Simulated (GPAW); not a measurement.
## LiBr (Fm-3m): ε∞ against the local-field cutoff

The size of the dielectric matrix of LiBr (Fm-3m) is raised step by step, on the same bands.

It takes space group Fm-3m (No. 225, cubic). Conventional cell: a = 5.501 Å, b = 5.501 Å, c = 5.501 Å, α = 90.00°, β = 90.00°, γ = 90.00°. Br on site b is surrounded by 6 Li at 2.75 Å. Around Li on site a lie 6 Br at 2.75 Å.

Method: GPAW 26.7.0, PBE, RPA, k-mesh 11×11×11, Lorentzian half width 0.15 eV.

Launch of the response step: `OMP_NUM_THREADS=1 python df.py`. The series took 2.0 min in all, its band step included, on 1 thread of Arm Neoverse V1 (shared host).

| cutoff (eV) | time of the step (s) | ε∞ |
| --- | --- | --- |
| 40 | 7 | 3.1382 |
| 60 | 8 | 3.1208 |
| 100 | 10 | 3.1157 |
| 150 | 15 | ? |

The number of plane waves grows as cutoff^(3/2); a common extrapolation takes the result as linear in its inverse.

Working, on the rows shown:

| x = cutoff^(−3/2) (eV^−3/2) | y = ε∞ |
| --- | --- |
| 0.00395285 | 3.1382 |
| 0.00215166 | 3.1208 |
| 0.001 | 3.1157 |

Means: x̄ = 0.0023682, ȳ = 3.1249. Σ(x − x̄)(y − ȳ) = 3.455e-05, Σ(x − x̄)² = 4.430e-06. Slope = 3.455e-05 / 4.430e-06 = 7.799; intercept = ȳ − slope · x̄ = 3.1064. The line misses the rows shown by at most 0.0024.

Question: Predict the last column of the withheld row from the fit.

Answer: At x = 0.00054433 the line gives y = 3.1107. The run gave 3.1147, so the extrapolation is off by 0.004, 17 % of the range in the table. The law describes these rows poorly: it misses even the rows shown by over a tenth of the range.

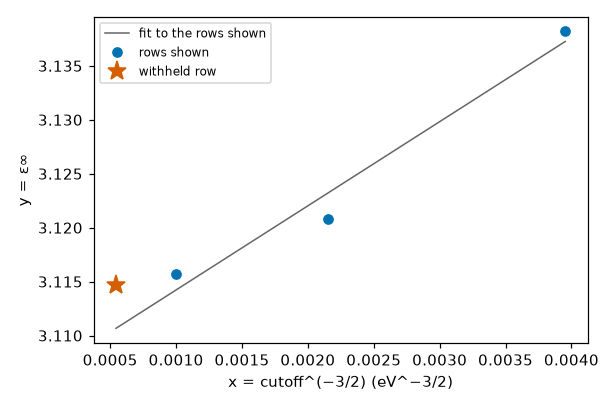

Refitted with all rows, the slope is 7.004 and the intercept 3.109. The line reaches 3.109 at infinite cutoff, 0.2 % from the last run, while the last two runs differ by 0.03 %. ε∞ moves in steps as shells of reciprocal vectors enter, so the limit is good only to about the larger of these. Excitons are left out; PBE gaps are as a rule too small. The values come from a sum over the points of one k-mesh and carry its error, which grows as the direct gap shrinks. Spin-orbit coupling is left out.
